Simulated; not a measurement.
# Vibrational spectrum of crystalline BeS

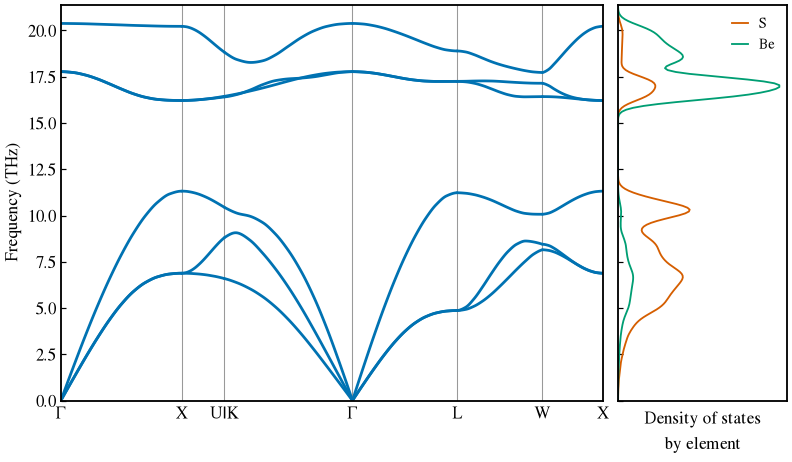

BeS, cubic, space group F4̄3m (No. 216), with a = 4.796 Å. The phonons were computed with LDA from force constants that density-functional perturbation theory gave on 4 × 4 × 4 wavevectors (a plane-wave cutoff of 420 eV and 8 × 8 × 8 k-points), at the computed lattice constants. The density of states beside it is slightly smoothed.

On the lines shown the spectrum ends at 20.38 THz, at Γ. A gap from 11.32 to 16.22 THz parts the acoustic from the optical branches. Under the gap S carries about 85 % of the kinetic energy, over it Be carries about 85 %. The density of states peaks near 16.94 THz; half of all modes lie below 11.33 THz. Along Γ–X, for example, the two lowest branches coincide: they are the transverse acoustic pair, which reaches 6.88 THz at X. With these modes the heat capacity at 300 K is 71 % of the Dulong–Petit value. The zero-point energy comes to 77 meV per atom. The LO–TO splitting is included. It puts the highest mode at Γ, approached from X, at 20.38 THz; without it all modes there would lie at 17.77 THz or below.

| point | frequencies (THz) |
| --- | --- |
| Γ | 0.00 (3×), 17.77 (2×), 20.38 |
| X | 6.88 (2×), 11.32, 16.22 (2×), 20.22 |
| U, K | 6.59, 8.80, 10.44, 16.41, 16.44, 18.83 |
| L | 4.87 (2×), 11.23, 17.25 (2×), 18.89 |
| W | 8.15, 8.45, 10.07, 16.43, 17.15, 17.73 |

The run (DFPT phonons, LDA, BeS, 2 atoms, k-mesh 8×8×8, cutoff 420 eV, q-mesh 4×4×4) took 17 s on 4 threads of Arm Neoverse V2, shared host.
